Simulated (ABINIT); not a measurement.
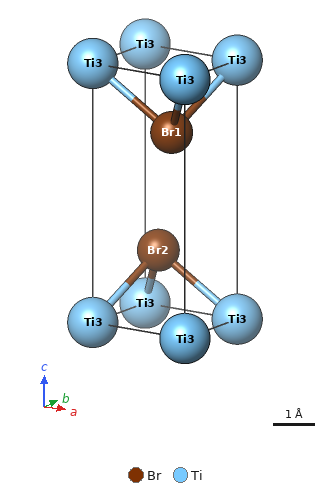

**Figure 1.** The structure as given in the input (ball-and-stick view of the cell of the calculation, seen slightly off an axis; atoms are numbered from 1 in the order of the input). An atom can appear more than once, as a periodic image. Near neighbours in the periodic cell (some may lie outside the picture): Br has 3 Ti at 2.65 Å; Ti has 6 Br at 2.65 Å.

**Run report: TiBr₂, phonons q calculation (part 1 of 4)**

TiBr₂ (3 atoms in the cell), computed with Kohn-Sham DFT of a periodic cell, LDA, PseudoDojo NC SR LDA v0.4.1 standard, no spin polarisation (ABINIT 10.8.3).

The structure derives from an entry of the Crystallography Open Database.

Input:
```
# Datasets
ndtset 3

# Pseudopotentials
pp_dirpath "./"
pseudos "Br.upf, Ti.upf"

# Structure
acell 3*1.0
rprim
     6.8578161063     0.0000000000     0.0000000000
    -3.4289080531     5.9390429624     0.0000000000
     0.0000000000     0.0000000000    12.2681020011
ntypat 2
znucl 35 22
natom 3
typat 1 1 2
xred
            2/3            1/3            3/4
            1/3            2/3            1/4
            0.0            0.0            0.0

# Plane-wave basis
ecut 35.0

# k points
ngkpt 6 6 4
nshiftk 1
shiftk 0.0 0.0 0.5

# Exchange and correlation
ixc 7

# Bands and occupations
nband 21
occopt 3
tsmear 0.05 eV

# SCF cycle
nstep 80

# Output
prteig 0
prtebands 0
prtwf 0
prtden 0
prtpot 0

# Dataset 1: ground state
kptopt1 1
tolvrs1 1.0e-15
prtwf1 1
tolwfr1 1.0e-14
nbdbuf1 4
nline1 6

# Dataset 2: atomic displacements at q = 0.5 0.0 0.5
rfphon2 1
rfatpol2 1 3
rfdir2 1 1 1
getwfk2 1
kptopt2 3
nqpt2 1
qpt2 1/2 0.0 1/2
tolvrs2 1.0e-9

# Dataset 3: atomic displacements at q = 0.0 0.0 0.5
rfphon3 1
rfatpol3 1 3
rfdir3 1 1 1
getwfk3 1
kptopt3 3
nqpt3 1
qpt3 0.0 0.0 1/2
tolvrs3 1.0e-9
```

Run on 4 threads of Arm Neoverse V2, 24 GiB of memory available, shared host.

Run as:
```bash
mpirun --bind-to none -np 4 abinit run.abi > log 2>&1
```

Output:
```
.Version 10.8.3 of ABINIT
 DATASET    1 : space group P-3 m 1 (#164); Bravais hP (primitive hexag.)
================================================================================
 Values of the parameters that define the memory need for DATASET  1.
     intxc =       0    ionmov =       0      iscf =       7    lmnmax =       6
     lnmax =       6     mgfft =      72  mpssoang =       3    mqgrid =    3268
     natom =       3  nloc_mem =       1    nspden =       1   nspinor =       1
    nsppol =       1      nsym =      12    n1xccc =    2501    ntypat =       2
    occopt =       3   xclevel =       1
       mpw =        4964          nfft =      115200          nkpt =          20
================================================================================
================================================================================

 DATASET    2 : space group P-3 m 1 (#164); Bravais hP (primitive hexag.)
================================================================================
 Values of the parameters that define the memory need for DATASET  2 (RF).
     intxc =       0      iscf =       7    lmnmax =       6     lnmax =       6
     mgfft =      72  mpssoang =       3    mqgrid =    3268     natom =       3
  nloc_mem =       1    nspden =       1   nspinor =       1    nsppol =       1
      nsym =      12    n1xccc =    2501    ntypat =       2    occopt =       3
   xclevel =       1
      nfft =      115200          nkpt =         144
================================================================================
================================================================================

 DATASET    3 : space group P-3 m 1 (#164); Bravais hP (primitive hexag.)
================================================================================
 Values of the parameters that define the memory need for DATASET  3 (RF).
     intxc =       0      iscf =       7    lmnmax =       6     lnmax =       6
     mgfft =      72  mpssoang =       3    mqgrid =    3268     natom =       3
  nloc_mem =       1    nspden =       1   nspinor =       1    nsppol =       1
      nsym =      12    n1xccc =    2501    ntypat =       2    occopt =       3
   xclevel =       1
      nfft =      115200          nkpt =         144
================================================================================
================================================================================

--------------------------------------------------------------------------------
------------- Echo of variables that govern the present computation ------------
--------------------------------------------------------------------------------
 -outvars: echo values of preprocessed input variables --------
            acell      1.0000000000E+00  1.0000000000E+00  1.0000000000E+00 Bohr
              amu      7.99040000E+01  4.78800000E+01
             ecut      3.50000000E+01 Hartree
           getwfk1          0
           getwfk2          1
           getwfk3          1
              ixc           7
           jdtset        1    2    3
                       outvar_i_n : Printing only first  50 k-points.
           kptopt1          1
           kptopt2          3
           kptopt3          3
         kptrlatt        6    0    0      0    6    0      0    0    4
          kptrlen      4.11468966E+01
            natom           3
            nband1         21
            nband2         21
            nband3         21
           nbdbuf1          4
           nbdbuf2          2
           nbdbuf3          2
           ndtset           3
            ngfft          40      40      72
             nkpt1         20
             nkpt2        144
             nkpt3        144
            nline1          6
            nline2          4
            nline3          4
             nqpt1          0
             nqpt2          1
             nqpt3          1
            nstep          80
             nsym          12
           ntypat           2
                       prtocc : prtvol=0, do not print more k-points.
                       prtocc : prtvol=0, do not print more k-points.
           occopt           3
        optdriver1          0
        optdriver2          1
        optdriver3          1
           prtden           0
        prtebands           0
           prteig           0
            prtwf1          1
            prtwf2          0
            prtwf3          0
              qpt1     0.00000000E+00  0.00000000E+00  0.00000000E+00
              qpt2     5.00000000E-01  0.00000000E+00  5.00000000E-01
              qpt3     0.00000000E+00  0.00000000E+00  5.00000000E-01
           rfphon1          0
           rfphon2          1
           rfphon3          1
            rprim      6.8578161063E+00  0.0000000000E+00  0.0000000000E+00
                      -3.4289080531E+00  5.9390429624E+00  0.0000000000E+00
                       0.0000000000E+00  0.0000000000E+00  1.2268102001E+01
           shiftk      0.00000000E+00  0.00000000E+00  5.00000000E-01
          spgroup         164
           tolvrs1     1.00000000E-15
           tolvrs2     1.00000000E-09
           tolvrs3     1.00000000E-09
           tolwfr1     1.00000000E-14
           tolwfr2     0.00000000E+00
           tolwfr3     0.00000000E+00
           tsmear      1.83746611E-03 Hartree
            typat      1  1  2
                       outvars : Printing only first  50 k-points.
           xangst      1.8144999988E+00  1.0476020627E+00  4.8689999967E+00
                       1.7639252995E-11  2.0952041254E+00  1.6229999989E+00
                       0.0000000000E+00  0.0000000000E+00  0.0000000000E+00
            xcart      3.4289080532E+00  1.9796809875E+00  9.2010765008E+00
                       3.3333357226E-11  3.9593619749E+00  3.0670255003E+00
                       0.0000000000E+00  0.0000000000E+00  0.0000000000E+00
             xred      6.6666666667E-01  3.3333333333E-01  7.5000000000E-01
                       3.3333333333E-01  6.6666666667E-01  2.5000000000E-01
                       0.0000000000E+00  0.0000000000E+00  0.0000000000E+00
            znucl       35.00000   22.00000

================================================================================

 chkinp: Checking input parameters for consistency, jdtset=   1.

 chkinp: Checking input parameters for consistency, jdtset=   2.

 chkinp: Checking input parameters for consistency, jdtset=   3.

================================================================================
== DATASET  1 ==================================================================

--- !DatasetInfo
iteration_state: {dtset: 1, }
dimensions: {natom: 3, nkpt: 20, mband: 21, nsppol: 1, nspinor: 1, nspden: 1, mpw: 4964, }
cutoff_energies: {ecut:  35.0, pawecutdg:  -1.0, }
electrons: {nelect:   2.60000000E+01, charge:   0.00000000E+00, occopt:   3.00000000E+00, tsmear:   1.83746611E-03, }
meta: {optdriver: 0, ionmov: 0, optcell: 0, iscf: 7, paral_kgb: 0, }
...

 Exchange-correlation functional for the present dataset will be:
  LDA: Perdew-Wang 92 LSD fit to Ceperley-Alder data - ixc=7
  J.P.Perdew and Y.Wang, PRB 45, 13244 (1992)

 Real(R)+Recip(G) space primitive vectors, cartesian coordinates (Bohr,Bohr^-1):
 R(1)=  6.8578161  0.0000000  0.0000000  G(1)=  0.1458190  0.0841886  0.0000000
 R(2)= -3.4289081  5.9390430  0.0000000  G(2)=  0.0000000  0.1683773  0.0000000
 R(3)=  0.0000000  0.0000000 12.2681020  G(3)=  0.0000000  0.0000000  0.0815122
 Unit cell volume ucvol=  4.9966586E+02 bohr^3
 Angles (23,13,12)=  9.00000000E+01  9.00000000E+01  1.20000000E+02 degrees

 getcut: wavevector=  0.0000  0.0000  0.0000  ngfft=  40  40  72
         ecut(hartree)=     35.000   => boxcut(ratio)=   2.19016

--- Pseudopotential description ------------------------------------------------
- pspini: atom type   1  psp file is ./Br.upf
  35.00000   7.00000  180309                  znucl, zion, pspdat
12 -1012 2 -1 1084                            pspcod,pspxc,lmax,lloc,mmax
     nproj     2     2     2

- pspini: atom type   2  psp file is ./Ti.upf
  22.00000  12.00000  180309                  znucl, zion, pspdat
12 -1012 2 -1 1568                            pspcod,pspxc,lmax,lloc,mmax
     nproj     2     2     2

   9.18507876E+02                                ecore*ucvol(ha*bohr**3)
--------------------------------------------------------------------------------

================================================================================

--- !BeginCycle
iteration_state: {dtset: 1, }
solver: {iscf: 7, nstep: 80, nline: 6, wfoptalg: 0, }
tolerances: {tolwfr: 1.00E-14, tolvrs: 1.00E-15, }
...

     iter   Etot(hartree)      deltaE(h)  residm     vres2
 ETOT  1  -90.971095737786    -9.097E+01 4.771E-02 4.130E+02
 ETOT  2  -91.026179472376    -5.508E-02 7.537E-06 1.389E+01
 ETOT  3  -91.025513119704     6.664E-04 6.784E-05 4.360E+01
 ETOT  4  -91.028379422986    -2.866E-03 2.847E-05 6.720E-01
 ETOT  5  -91.028447987840    -6.856E-05 7.931E-07 1.427E-02
 ETOT  6  -91.028448793745    -8.059E-07 2.177E-08 1.014E-03
 ETOT  7  -91.028448822819    -2.907E-08 1.076E-09 3.219E-05
 ETOT  8  -91.028448828803    -5.984E-09 7.557E-10 8.904E-06
 ETOT  9  -91.028448832324    -3.521E-09 1.173E-10 5.796E-07
 ETOT 10  -91.028448832385    -6.058E-11 6.443E-13 9.995E-09
 ETOT 11  -91.028448832386    -1.705E-12 9.974E-15 9.987E-10
 ETOT 12  -91.028448832383     3.240E-12 9.985E-15 8.344E-12
 ETOT 13  -91.028448832386    -2.316E-12 9.829E-15 9.397E-13
 ETOT 14  -91.028448832385     6.253E-13 9.820E-15 3.544E-15
 ETOT 15  -91.028448832382     2.828E-12 9.815E-15 1.891E-16

 At SCF step   15  max residual=  9.82E-15 < tolwfr=  1.00E-14 AND vres2   =  1.89E-16 < tolvrs=  1.00E-15 =>converged.

 Cartesian components of stress tensor (hartree/bohr^3)
  sigma(1 1)=  2.57360343E-04  sigma(3 2)=  0.00000000E+00
  sigma(2 2)=  2.57360344E-04  sigma(3 1)=  0.00000000E+00
  sigma(3 3)=  1.57069574E-04  sigma(2 1)= -3.31384527E-14

--- !ResultsGS
iteration_state: {dtset: 1, }
comment   : Summary of ground state results
lattice_vectors:
- [  6.8578161,   0.0000000,   0.0000000, ]
- [ -3.4289081,   5.9390430,   0.0000000, ]
- [  0.0000000,   0.0000000,  12.2681020, ]
lattice_lengths: [   6.85782,    6.85782,   12.26810, ]
lattice_angles: [ 90.000,  90.000, 120.000, ] # degrees, (23, 13, 12)
lattice_volume:   4.9966586E+02
convergence: {deltae:  2.828E-12, res2:  1.891E-16, residm:  9.815E-15, diffor: null, }
etotal    :  -9.10284488E+01
entropy   :   0.00000000E+00
fermie    :   2.11440967E-01
cartesian_stress_tensor: # hartree/bohr^3
- [  2.57360343E-04,  -3.31384527E-14,   0.00000000E+00, ]
- [ -3.31384527E-14,   2.57360344E-04,   0.00000000E+00, ]
- [  0.00000000E+00,   0.00000000E+00,   1.57069574E-04, ]
pressure_GPa:  -6.5883E+00
xred      :
- [  6.6667E-01,   3.3333E-01,   7.5000E-01, Br]
- [  3.3333E-01,   6.6667E-01,   2.5000E-01, Br]
- [  0.0000E+00,   0.0000E+00,   0.0000E+00, Ti]
cartesian_forces: # hartree/bohr
- [  1.04703701E-28,  -2.41802840E-28,   9.74982381E-03, ]
- [  1.04703701E-28,   4.83605679E-28,  -9.74982381E-03, ]
- [ -2.09407402E-28,  -2.41802840E-28,  -0.00000000E+00, ]
force_length_stats: {min:   3.19875090E-28, max:   9.74982381E-03, mean:   6.49988254E-03, }
...

 Integrated electronic density in atomic spheres:
 ------------------------------------------------
 Atom  Sphere_radius  Integrated_density
    1        2.00000          4.22089106
    2        2.00000          4.22089106
    3        2.00000          9.52277006
================================================================================

 ----iterations are completed or convergence reached----

 Mean square residual over all n,k,spin=   40.269E-16; max=  98.153E-16
 reduced coordinates (array xred) for    3 atoms
       0.666666666667      0.333333333333      0.750000000000
       0.333333333333      0.666666666667      0.250000000000
       0.000000000000      0.000000000000      0.000000000000
 rms dE/dt=  5.6386E-02; max dE/dt=  1.1961E-01; dE/dt below (all hartree)
    1      -0.000000000000      0.000000000000     -0.119611832952
    2      -0.000000000000     -0.000000000000      0.119611832952
    3       0.000000000000      0.000000000000      0.000000000000

 cartesian coordinates (angstrom) at end:
    1      1.81449999878659     1.04760206271460     4.86899999670852
    2      0.00000000001764     2.09520412542920     1.62299999890284
    3      0.00000000000000     0.00000000000000     0.00000000000000

 cartesian forces (hartree/bohr) at end:
    1      0.00000000000000    -0.00000000000000     0.00974982380655
    2      0.00000000000000     0.00000000000000    -0.00974982380655
    3     -0.00000000000000    -0.00000000000000    -0.00000000000000
 frms,max,avg= 4.5961110E-03 9.7498238E-03   0.000E+00  0.000E+00  0.000E+00 h/b

 cartesian forces (eV/Angstrom) at end:
    1      0.00000000000000    -0.00000000000000     0.50135609800270
    2      0.00000000000000     0.00000000000000    -0.50135609800270
    3     -0.00000000000000    -0.00000000000000    -0.00000000000000
 frms,max,avg= 2.3634153E-01 5.0135610E-01   0.000E+00  0.000E+00  0.000E+00 e/A
 length scales=  1.000000000000  1.000000000000  1.000000000000 bohr
              =  0.529177210544  0.529177210544  0.529177210544 angstroms
 Fermi (or HOMO) energy (hartree) =   0.21144   Average Vxc (hartree)=  -0.36267
 Eigenvalues (hartree) for nkpt=  20  k points:
 kpt#   1, nband= 21, wtk=  0.01389, kpt=  0.0000  0.0000  0.1250 (reduced coord)
  -1.89045   -1.02998   -1.02998   -1.02898   -0.42773   -0.40639   -0.04419    0.05514
   0.05514    0.07103    0.09803    0.09803    0.20690    0.21030    0.21030    0.26108
   0.26108    0.28883    0.34422    0.49490    0.49490
      occupation numbers for kpt#   1
   2.00000    2.00000    2.00000    2.00000    2.00000    2.00000    2.00000    2.00000
   2.00000    2.00000    2.00000    2.00000    1.84385    1.30057    1.30057    0.00000
   0.00000    0.00000    0.00000    0.00000    0.00000
 prteigrs : prtvol=0 or 1, do not print more k-points.

--- !EnergyTerms
iteration_state     : {dtset: 1, }
comment             : Components of total free energy in Hartree
kinetic             :  3.24852703387488E+01
hartree             :  2.68309875339008E+01
xc                  : -1.89935371439306E+01
Ewald energy        : -5.32156511077729E+01
psp_core            :  1.83824420000653E+00
local_psp           : -8.47314442143877E+01
non_local_psp       :  4.75858277880911E+00
internal            : -9.10275476146260E+01
'-kT*entropy'       : -9.01217756077316E-04
total_energy        : -9.10284488323821E+01
total_energy_eV     : -2.47701028055047E+03
band_energy         : -1.08811766269589E+01
...

 Cartesian components of stress tensor (hartree/bohr^3)
  sigma(1 1)=  2.57360343E-04  sigma(3 2)=  0.00000000E+00
  sigma(2 2)=  2.57360344E-04  sigma(3 1)=  0.00000000E+00
  sigma(3 3)=  1.57069574E-04  sigma(2 1)= -3.31384527E-14

-Cartesian components of stress tensor (GPa)         [Pressure= -6.5883E+00 GPa]
- sigma(1 1)=  7.57180272E+00  sigma(3 2)=  0.00000000E+00
- sigma(2 2)=  7.57180272E+00  sigma(3 1)=  0.00000000E+00
- sigma(3 3)=  4.62114641E+00  sigma(2 1)= -9.74966938E-10

================================================================================
== DATASET  2 ==================================================================

--- !DatasetInfo
iteration_state: {dtset: 2, }
dimensions: {natom: 3, nkpt: 144, mband: 21, nsppol: 1, nspinor: 1, nspden: 1, mpw: 4964, }
cutoff_energies: {ecut:  35.0, pawecutdg:  -1.0, }
electrons: {nelect:   2.60000000E+01, charge:   0.00000000E+00, occopt:   3.00000000E+00, tsmear:   1.83746611E-03, }
meta: {optdriver: 1, rfphon: 1, }
...

 mkfilename : getwfk/=0, take file _WFK from output of DATASET   1.
```

Timing: the ABINIT run behind this took 25 min of wall time on 4 MPI ranks of Arm Neoverse V2. The machine was shared with other jobs.
